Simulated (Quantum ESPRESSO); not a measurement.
# Li2O (Fm-3m): from the cell to the phonon bands, part 2 of 5

How does Li2O (Fm-3m) vibrate, and is this structure a minimum?

Quantum ESPRESSO 7.5; DFT PBE, scalar-relativistic, plane waves, PseudoDojo norm-conserving pseudopotentials.

So far. Step 2 (A probe with smearing): A gap of 5.0 eV opens on this mesh, so the crystal is taken as an insulator; the start stands at 0.59 GPa. Step 4 (Ground state): The cell stands at -0.005 GPa, close enough for phonons.

## Step 5: Linear response on the mesh

Linear response treats each wavevector in the unit cell, with no supercell; the 4×4×4 mesh fixes the range of the force constants to be had.

File ph.in:

```
phonons
 &inputph
    prefix='x',
    outdir='./tmp',
    fildyn='x.dyn',
    tr2_ph=1.0d-18,
    epsil=.true.,
    ldisp=.true.,
    nq1=4,
    nq2=4,
    nq3=4,
 /
```

The run is started by

```bash
> OMP_NUM_THREADS=1 mpirun -n 4 ph.x -nk 4 -in ph.in > ph.out
```

Numbers of over 12 decimals in the logs are rounded to 6 here.

Output:

```text
[banners, grids, parts of the stress and lines that vanish by symmetry left out]
[banner, memory and clock lines left out]
Program PHONON v.7.5

[...]
Exchange-correlation= PBE
                           (   1   4   3   4   0   0   0)
[...]
(   8 q-points):
[...]
kinetic-energy cut-off    =      92.0000  Ry
     charge density cut-off    =     368.0000  Ry
     convergence threshold     =      1.0E-18
[...]
Exchange-correlation= PBE
                           (   1   4   3   4   0   0   0)
[...]
q = (   0.0000000   0.0000000   0.0000000 )
     49 Sym.Ops. (with q -> -q+G )
     G cutoff =  355.6340  (  19795 G-vectors)     FFT grid: ( 40, 40, 40)
     number of k points=    29
[...]
Mode symmetry, O_h (m-3m)  point group:
[...]
Dielectric constant
[...]
End of electric fields calculation
          Dielectric constant in cartesian axis
          (       2.903054718      -0.000000000       0.000000000 )
          (      -0.000000000       2.903054718      -0.000000000 )
          (      -0.000000000      -0.000000000       2.903054718 )
          Effective charges (d Force / dE) in cartesian axis without acoustic sum rule applied (asr)
           atom    1  Li    Mean Z*:        0.90613
      Ex  (        0.90613       -0.00000       -0.00000 )
      Ey  (       -0.00000        0.90613        0.00000 )
      Ez  (       -0.00000        0.00000        0.90613 )
           atom    2  Li    Mean Z*:        0.90613
      Ex  (        0.90613        0.00000        0.00000 )
      Ey  (        0.00000        0.90613        0.00000 )
      Ez  (        0.00000        0.00000        0.90613 )
           atom    3  O     Mean Z*:       -1.81200
      Ex  (       -1.81200        0.00000        0.00000 )
      Ey  (        0.00000       -1.81200        0.00000 )
      Ez  (        0.00000       -0.00000       -1.81200 )
          Effective charges Sum: Mean:        0.00027
[...]
Effective charges (d Force / dE) in cartesian axis with asr applied:
           atom    1  Li    Mean Z*:        0.90604
[...]
atom    2  Li    Mean Z*:        0.90604
[...]
atom    3  O     Mean Z*:       -1.81209
[...]
Representation #   1 modes #   1   2   3
[...]
End of self-consistent calculation
     Convergence has been achieved
     Representation #   2 modes #   4   5   6
[...]
End of self-consistent calculation
     Convergence has been achieved
     Representation #   3 modes #   7   8   9
[...]
End of self-consistent calculation
     Convergence has been achieved
[...]
Dielectric constant in cartesian axis
          (       2.903054718      -0.000000000       0.000000000 )
          (      -0.000000000       2.903054718      -0.000000000 )
          (      -0.000000000      -0.000000000       2.903054718 )
          Effective charges (d Force / dE) in cartesian axis without acoustic sum rule applied (asr)
           atom    1  Li    Mean Z*:        0.90613
      Ex  (        0.90613       -0.00000       -0.00000 )
      Ey  (       -0.00000        0.90613        0.00000 )
      Ez  (       -0.00000        0.00000        0.90613 )
           atom    2  Li    Mean Z*:        0.90613
      Ex  (        0.90613        0.00000        0.00000 )
      Ey  (        0.00000        0.90613        0.00000 )
      Ez  (        0.00000        0.00000        0.90613 )
           atom    3  O     Mean Z*:       -1.81200
      Ex  (       -1.81200        0.00000        0.00000 )
      Ey  (        0.00000       -1.81200        0.00000 )
      Ez  (        0.00000       -0.00000       -1.81200 )
          Effective charges Sum: Mean:        0.00027
[...]
Effective charges (d Force / dE) in cartesian axis with asr applied:
           atom    1  Li    Mean Z*:        0.90604
[...]
atom    2  Li    Mean Z*:        0.90604
[...]
atom    3  O     Mean Z*:       -1.81209
[...]
Effective charges (d P / du) in cartesian axis
[...]
q = (    0.000000000   0.000000000   0.000000000 )
[...]
freq (    1) =       0.104396 [THz] =       3.482274 [cm-1]
     freq (    2) =       0.104396 [THz] =       3.482274 [cm-1]
     freq (    3) =       0.104396 [THz] =       3.482274 [cm-1]
     freq (    4) =      12.764542 [THz] =     425.779303 [cm-1]
     freq (    5) =      12.764542 [THz] =     425.779303 [cm-1]
     freq (    6) =      12.764542 [THz] =     425.779303 [cm-1]
     freq (    7) =      15.638566 [THz] =     521.646408 [cm-1]
     freq (    8) =      15.638566 [THz] =     521.646408 [cm-1]
     freq (    9) =      15.638566 [THz] =     521.646408 [cm-1]
[...]
Mode symmetry, O_h (m-3m)  point group:
     freq (   1-   3) =          3.5  [cm-1]   --> T_1u G_15  G_4- I
     freq (   4-   6) =        425.8  [cm-1]   --> T_1u G_15  G_4- I
     freq (   7-   9) =        521.6  [cm-1]   --> T_2g G_25' G_5+ R
[...]
Mode symmetry, C_3v (3m)   point group:
[...]
Representation #   1 mode #   1
[...]
End of self-consistent calculation
     Convergence has been achieved
     Representation #   2 mode #   2
[...]
Convergence has been achieved
     Representation #   3 mode #   3
[...]
Convergence has been achieved
     Representation #   4 modes #   4   5
[...]
Convergence has been achieved
     Representation #   5 modes #   6   7
[...]
Convergence has been achieved
     Representation #   6 modes #   8   9
[...]
Convergence has been achieved
[...]
q = (   -0.176776695   0.176776695  -0.176776695 )
[...]
freq (    1) =       5.526121 [THz] =     184.331571 [cm-1]
     freq (    2) =       5.526121 [THz] =     184.331571 [cm-1]
     freq (    3) =       7.755868 [THz] =     258.707925 [cm-1]
     freq (    4) =      12.832911 [THz] =     428.059850 [cm-1]
     freq (    5) =      12.832911 [THz] =     428.059850 [cm-1]
[...]
Mode symmetry, C_3v (3m)   point group:
     freq (   1-   2) =        184.3  [cm-1]   --> E    L_3
     freq (   3-   3) =        258.7  [cm-1]   --> A_1  L_1
     freq (   4-   5) =        428.1  [cm-1]   --> E    L_3
     freq (   6-   7) =        499.5  [cm-1]   --> E    L_3
     freq (   8-   8) =        522.0  [cm-1]   --> A_1  L_1
     freq (   9-   9) =        655.4  [cm-1]   --> A_1  L_1
[...]
Mode symmetry, D_3d (-3m)  point group:
[...]
Representation #   1 mode #   1
[...]
Convergence has been achieved
     Representation #   2 modes #   2   3
[...]
Convergence has been achieved
[...]
Convergence has been achieved
[...]
Convergence has been achieved
[...]
Convergence has been achieved
[...]
q = (    0.353553391  -0.353553391   0.353553391 )
[...]
Mode symmetry, D_3d (-3m)  point group:
     freq (   1-   2) =        275.7  [cm-1]   --> E_u  L_3'
     freq (   3-   3) =        396.6  [cm-1]   --> A_2u L_2'
     freq (   4-   5) =        442.3  [cm-1]   --> E_g  L_3
     freq (   6-   7) =        456.1  [cm-1]   --> E_u  L_3'
     freq (   8-   8) =        557.2  [cm-1]   --> A_2u L_2'
     freq (   9-   9) =        559.1  [cm-1]   --> A_1g L_1
[...]
Mode symmetry, C_4v (4mm)  point group:
[...]
q = (    0.000000000   0.353553391   0.000000000 )
[...]
Mode symmetry, C_4v (4mm)  point group:
     freq (   1-   2) =        173.9  [cm-1]   --> E    G_5 D_5
     freq (   3-   3) =        327.7  [cm-1]   --> A_1  G_1 D_1
     freq (   4-   5) =        400.0  [cm-1]   --> E    G_5 D_5
     freq (   6-   6) =        400.8  [cm-1]   --> B_2  G_4 D_2'
     freq (   7-   8) =        549.7  [cm-1]   --> E    G_5 D_5
     freq (   9-   9) =        702.8  [cm-1]   --> A_1  G_1 D_1
[...]
Mode symmetry, C_s (m)     point group:
[...]
q = (    0.530330086  -0.176776695   0.530330086 )
[...]
Mode symmetry, C_s (m)     point group:
     freq (   1-   1) =        276.6  [cm-1]   --> A''
     freq (   2-   2) =        295.0  [cm-1]   --> A'
     freq (   3-   3) =        315.1  [cm-1]   --> A'
     freq (   4-   4) =        371.9  [cm-1]   --> A''
     freq (   5-   5) =        377.7  [cm-1]   --> A'
     freq (   6-   6) =        444.7  [cm-1]   --> A'
     freq (   7-   7) =        539.0  [cm-1]   --> A''
     freq (   8-   8) =        565.9  [cm-1]   --> A'
     freq (   9-   9) =        661.3  [cm-1]   --> A'
[...]
Mode symmetry, C_2v (mm2)  point group:
[...]
q = (    0.353553391   0.000000000   0.353553391 )
[...]
Mode symmetry, C_2v (mm2)  point group:
     freq (   1-   1) =        221.6  [cm-1]   --> B_2  D_4  S_4
     freq (   2-   2) =        285.6  [cm-1]   --> B_1  D_3  S_3
     freq (   3-   3) =        370.6  [cm-1]   --> A_1  D_1  S_1
     freq (   4-   4) =        399.9  [cm-1]   --> B_2  D_4  S_4
     freq (   5-   5) =        409.6  [cm-1]   --> A_2  D_2  S_2
     freq (   6-   6) =        444.9  [cm-1]   --> B_2  D_4  S_4
     freq (   7-   7) =        480.7  [cm-1]   --> B_1  D_3  S_3
     freq (   8-   8) =        582.3  [cm-1]   --> A_1  D_1  S_1
     freq (   9-   9) =        630.5  [cm-1]   --> A_1  D_1  S_1
[...]
Mode symmetry, D_4h(4/mmm) point group:
[...]
Convergence has been achieved
[...]
q = (    0.000000000  -0.707106781   0.000000000 )
[...]
freq (    8) =      17.269809 [THz] =     576.058806 [cm-1]
     freq (    9) =      21.472659 [THz] =     716.250798 [cm-1]
[...]
Mode symmetry, D_4h(4/mmm) point group:
     freq (   1-   1) =        217.9  [cm-1]   --> B_1u X_2' M_2'
     freq (   2-   3) =        263.0  [cm-1]   --> E_g  X_5  M_5
     freq (   4-   5) =        358.1  [cm-1]   --> E_u  X_5' M_5'
     freq (   6-   6) =        462.1  [cm-1]   --> A_2u X_4' M_4'
     freq (   7-   8) =        576.1  [cm-1]   --> E_u  X_5' M_5'
     freq (   9-   9) =        716.3  [cm-1]   --> A_1g X_1  M_1
[...]
Mode symmetry, D_2d (-42m) point group:
[...]
Convergence has been achieved
[...]
Convergence has been achieved
[...]
Convergence has been achieved
     Representation #   4 mode #   4
[...]
Convergence has been achieved
     Representation #   5 mode #   5
[...]
Convergence has been achieved
     Representation #   6 modes #   6   7
[...]
End of self-consistent calculation
     Convergence has been achieved
     Representation #   7 modes #   8   9
[...]
End of self-consistent calculation
     Convergence has been achieved
[...]
q = (   -0.353553391  -0.707106781   0.000000000 )
[...]
freq (    1) =       7.069848 [THz] =     235.824731 [cm-1]
     freq (    2) =       7.404079 [THz] =     246.973499 [cm-1]
     freq (    3) =      10.918916 [THz] =     364.215819 [cm-1]
     freq (    4) =      12.344451 [THz] =     411.766579 [cm-1]
[...]
freq (    8) =      18.822233 [THz] =     627.842125 [cm-1]
     freq (    9) =      19.477580 [THz] =     649.702131 [cm-1]
[...]
Mode symmetry, D_2d (-42m) point group:
     freq (   1-   1) =        235.8  [cm-1]   --> B_1  X_2  W_1'
     freq (   2-   2) =        247.0  [cm-1]   --> A_2  X_4  W_2'
     freq (   3-   3) =        364.2  [cm-1]   --> B_2  X_3  W_2
     freq (   4-   5) =        411.8  [cm-1]   --> E    X_5  W_3
     freq (   6-   7) =        453.0  [cm-1]   --> E    X_5  W_3
     freq (   8-   8) =        627.8  [cm-1]   --> B_2  X_3  W_2
     freq (   9-   9) =        649.7  [cm-1]   --> A_1  X_1  W_1
```

It took 30 min on 4 MPI ranks of Arm Neoverse V1, shared host.

This step gave:

- miss of the charge sum rule: 2.60e-4 e
- largest acoustic frequency at the zone centre before the sum rule: 3.48 cm⁻¹
- highest optical zone-centre mode (no LO-TO term): 521.6 cm⁻¹
- lowest optical zone-centre mode: 425.8 cm⁻¹
- mean high-frequency dielectric constant: 2.903
- largest Born charge in size (third of the trace): 1.812 e
- lowest mode on the q mesh (acoustic ones at the zone centre apart): 173.9 cm⁻¹

Frequencies (cm⁻¹) at each irreducible wavevector; negative means imaginary. Frequencies by wavevector:

| q (fractions) | star | mode 1 | mode 2 | mode 3 | mode 4 | mode 5 | mode 6 | mode 7 | mode 8 | mode 9 |
| --- | --- | --- | --- | --- | --- | --- | --- | --- | --- | --- |
| 0 0 0 | 1 | 3.48 | 3.48 | 3.48 | 425.8 | 425.8 | 425.8 | 521.6 | 521.6 | 521.6 |
| 0 0 0.25 | 8 | 184.3 | 184.3 | 258.7 | 428.1 | 428.1 | 499.5 | 499.5 | 522 | 655.4 |
| 0 0 -0.5 | 4 | 275.7 | 275.7 | 396.6 | 442.4 | 442.4 | 456.1 | 456.1 | 557.2 | 559.1 |
| 0 0.25 0.25 | 6 | 173.9 | 173.9 | 327.7 | 400 | 400 | 400.8 | 549.7 | 549.7 | 702.8 |
| 0 0.25 -0.5 | 24 | 276.6 | 295 | 315.1 | 371.9 | 377.7 | 444.7 | 539 | 565.9 | 661.3 |
| 0 0.25 -0.25 | 12 | 221.6 | 285.6 | 370.6 | 399.9 | 409.6 | 444.9 | 480.7 | 582.3 | 630.5 |
| 0 -0.5 -0.5 | 3 | 217.9 | 263 | 263 | 358.1 | 358.1 | 462.1 | 576.1 | 576.1 | 716.2 |
| 0.25 -0.5 -0.25 | 6 | 235.8 | 247 | 364.2 | 411.8 | 411.8 | 453 | 453 | 627.8 | 649.7 |

Born charge (rows field, columns displacement), before the sum rule (e), principal values of the symmetric part by kind of site:

| atom | atoms with these values | low | middle | high | mean |
| --- | --- | --- | --- | --- | --- |
| Li1 | 2 | 0.91 | 0.91 | 0.91 | 0.91 |
| O3 | 1 | -1.81 | -1.81 | -1.81 | -1.81 |

In full for O3:

```
-1.81  0.00  0.00
 0.00 -1.81  0.00
 0.00  0.00 -1.81
```

High-frequency dielectric tensor:

```
2.90 0.00 0.00
0.00 2.90 0.00
0.00 0.00 2.90
```

The acoustic modes at Γ come out as far as 3.5 cm⁻¹ from zero, where they should vanish, a small numerical error; the Born charges miss their sum rule by 2.6e-4 e, which is good.

## Step 6: Fourier transform to real space

The dynamical matrices of the mesh are Fourier-transformed to force constants in real space, after the long-range dipole part is taken out.

File q2r.in:

```
 &input
    fildyn='x.dyn',
    zasr='simple',
    flfrc='x.fc',
 /
```

The run is started by

```bash
> q2r.x < q2r.in > q2r.out
```

Output:

```text
[banners, grids, parts of the stress and lines that vanish by symmetry left out]
[banner, memory and clock lines left out]
Program Q2R v.7.5

  reading grid info from file x.dyn0

  reading force constants from file x.dyn1
 macroscopic fields = T
   2.90305  -0.00000  -0.00000
  -0.00000   2.90305  -0.00000
[...]
na=            1
[...]
na=            2
[...]
na=            3
[...]
0.00000  -1.81200   0.00000
   0.00000  -0.00000  -1.81200
  alpha Ewald:   0.966397
  nqs=            1
 q=   0.00000000  0.00000000  0.00000000
  reading force constants from file x.dyn2
  alpha Ewald:   0.966397
  nqs=            8
 q=  -0.17677670  0.17677670 -0.17677670
[...]
reading force constants from file x.dyn7
  alpha Ewald:   0.966397
  nqs=            3
[...]
reading force constants from file x.dyn8
  alpha Ewald:   0.966397
  nqs=            6
[...]
q=  -0.70710678 -0.35355339 -0.00000000
 q=   0.00000000 -0.35355339 -0.70710678

      q-space grid ok, #points =   64

      fft-check warning: sum of imaginary terms = 7.346747E-09
```

Run time: 0.5 s. Hardware: 1 thread.

## Step 7: Dispersion

From the force constants any wavevector is cheap; points of the mesh come back as solved, but for the sum rule and, in polar crystals, the LO-TO term at Γ; the rest is interpolation.

File matdyn.in:

```
 &input
    asr='simple',
    flfrc='x.fc',
    flfrq='x.freq',
    flvec='x.modes',
    q_in_band_form=.true.,
    q_in_cryst_coord=.true.,
 /
8
  0.0000000   0.0000000   0.0000000  12  ! GAMMA
  0.0000000   0.5000000   0.5000000  12  ! X
  0.0000000   0.6250000   0.3750000   1  ! U
 -0.3750000   0.3750000  -0.0000000  12  ! K
  0.0000000   0.0000000   0.0000000  12  ! GAMMA
  0.0000000   0.5000000  -0.0000000  12  ! L
 -0.2500000   0.5000000   0.2500000  12  ! W
  0.0000000   0.5000000   0.5000000   1  ! X
```

The run is started by

```bash
> matdyn.x -in matdyn.in > matdyn.out
```

Output:

```text
[banner, memory and clock lines left out]
Program MATDYN v.7.5

 mass for atomic type   1 not given; uses mass from file x.fc
 mass for atomic type   2 not given; uses mass from file x.fc
```

Elapsed: 0.51 s, on 1 thread.

Read from the output:

```
lowest frequency on the path : 0 cm⁻¹
```

Matdyn.x, sum rule simple. Phonon branches along the path, in cm⁻¹:

| point | branch 1 | branch 2 | branch 3 | branch 4 | branch 5 | branch 6 | branch 7 | branch 8 | branch 9 |
| --- | --- | --- | --- | --- | --- | --- | --- | --- | --- |
| Γ | 0 | 0 | 0 | 426 | 426 | 522 | 522 | 522 | 696 |
| X | 218 | 263 | 263 | 358 | 358 | 462 | 576 | 576 | 716 |
| U | 230 | 313 | 329 | 340 | 398 | 441 | 547 | 576 | 673 |
| jump to K | 230 | 313 | 329 | 340 | 398 | 441 | 547 | 576 | 673 |
| Γ | 0 | 0 | 0 | 426 | 426 | 522 | 522 | 522 | 696 |
| L | 276 | 276 | 396 | 442 | 442 | 456 | 456 | 557 | 559 |
| W | 236 | 247 | 364 | 412 | 412 | 453 | 453 | 628 | 650 |
| X | 218 | 263 | 263 | 358 | 358 | 462 | 576 | 576 | 716 |

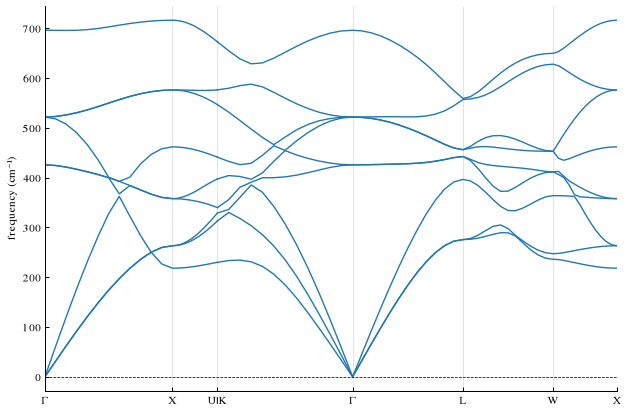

Phonon branches along the path.

All branches are real along the path.

## Step 8: Density of states

Sums over the zone need many more wavevectors than were solved, so the interpolation is sampled on a dense mesh.

File matdyn.in:

```
 &input
    asr='simple',
    flfrc='x.fc',
    dos=.true.,
    fldos='x.dos',
    nk1=17,
    nk2=17,
    nk3=17,
    deltaE=1.0,
 /
```

The run is started by

```bash
> matdyn.x -in matdyn.in > matdyn.out
```

Output:

```text
[banner, memory and clock lines left out]
Program MATDYN v.7.5

 mass for atomic type   1 not given; uses mass from file x.fc
 mass for atomic type   2 not given; uses mass from file x.fc
```

The job ended after 19 s (1 thread).

This step gave:

- share of modes beyond 3i cm⁻¹ on the dense interpolated mesh: 0
- zero-point energy per atom: 78.4 meV
- heat capacity at 300 K: 17.79 J/(mol atoms K)
- vibrational entropy at 300 K: 12.97 J/(mol atoms K)

The phonon density of states has structure finer than the step of the table below, so its rows give means over 50 cm⁻¹, whole bins alone (the curve runs from 0 to 716 cm⁻¹). Peaks (cm⁻¹: height): total 244.0: 0.0253, 340.0: 0.0207, 404.0: 0.0396, 444.0: 0.0391, 484.0: 0.0183, 576.0: 0.0212, 648.0: 0.0134; Li 244.0: 0.0199, 260.0: 0.0177, 408.0: 0.0181, 460.0: 0.0223, 484.0: 0.0166, 576.0: 0.0202, 648.0: 0.0115; O 280.0: 0.0102, 384.0: 0.0223, 404.0: 0.0223, 444.0: 0.0233.

Tetrahedra. Phonon density of states against wavenumber; means over each step; values in 1/cm⁻¹/cell:

| wavenumber (cm⁻¹) | total | Li | O |
| --- | --- | --- | --- |
| 50 | 2.1e-4 | 1.0e-4 | 1.1e-4 |
| 100 | 0.00105 | 4.9e-4 | 5.6e-4 |
| 150 | 0.00267 | 0.00130 | 0.00137 |
| 200 | 0.00624 | 0.00339 | 0.00285 |
| 250 | 0.0208 | 0.0151 | 0.00573 |
| 300 | 0.0161 | 0.00873 | 0.00734 |
| 350 | 0.0180 | 0.00789 | 0.0101 |
| 400 | 0.0318 | 0.0141 | 0.0177 |
| 450 | 0.0225 | 0.0132 | 0.00927 |
| 500 | 0.0146 | 0.0139 | 7.1e-4 |
| 550 | 0.0166 | 0.0161 | 5.0e-4 |
| 600 | 0.0122 | 0.0114 | 8.4e-4 |
| 650 | 0.0115 | 0.00964 | 0.00183 |

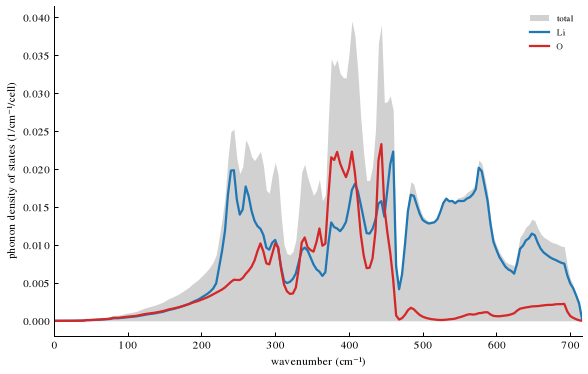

Phonon density of states, plotted against wavenumber.

Harmonic thermodynamic functions per atom, summed over the density of states scaled to three modes an atom; melting is ignored. Thermodynamic functions:

| T (K) | F_vib (meV/atom) | S (J/mol-atom/K) | C_V (J/mol-atom/K) |
| --- | --- | --- | --- |
| 0 | 78.4 | 0 | 0 |
| 50 | 78.39 | 0.12 | 0.444 |
| 100 | 78.09 | 1.282 | 3.791 |
| 200 | 74.13 | 6.755 | 12.61 |
| 300 | 63.88 | 12.97 | 17.79 |
| 400 | 47.51 | 18.49 | 20.45 |
| 500 | 25.83 | 23.22 | 21.9 |
| 600 | -0.4 | 27.3 | 22.76 |
| 700 | -30.58 | 30.85 | 23.31 |
| 800 | -64.21 | 33.99 | 23.68 |
| 900 | -100.9 | 36.79 | 23.93 |
| 1000 | -140.4 | 39.33 | 24.12 |

At 300 K the heat capacity has reached 71 % of the Dulong-Petit value.

(Part 2 of 5 ends here.)

[Host names and launcher messages were left out of these logs when they were recorded.]

[Logs are printed without paths, hosts, clocks, repeated set-up lines and the standing remarks that a program may print on its own settings, such as how far it seeks lower states.]

[Hosts, paths, dates, database ids (printed as entryN), source tags and the programs' standing remarks are cut or masked in the printed files.]
